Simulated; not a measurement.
# Electron bands of InPt₃

InPt₃, cubic, space group Pm3̄m (No. 221), with a = 3.988 Å. The plot shows bands computed with r²SCAN (a plane-wave cutoff of 500 eV and 8 × 8 × 8 k-points). Dots are the computed points. Zero is the Fermi level.

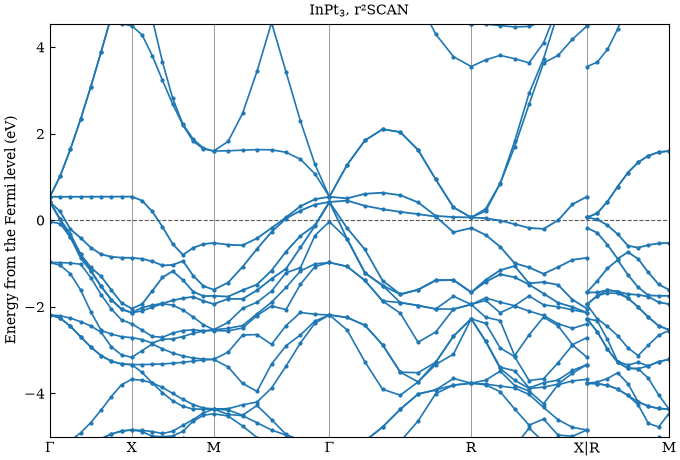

Four bands cross the Fermi level on these lines, so there is no gap. The lowest of them runs from −2.14 eV at X to 0.42 eV at Γ. Another, higher up, runs from −2.04 eV at X to 0.42 eV at Γ. No spin–orbit coupling is included, which for Pt and In changes the bands noticeably.

Run time: 6.3 s on 4 threads of Intel Xeon 6975P-C (Granite Rapids), shared host (SCF, states at listed k-points, bands and DOS, r2SCAN, InPt3, 4 atoms, k-mesh 8×8×8, cutoff 500 eV, dense mesh 12×12×12).
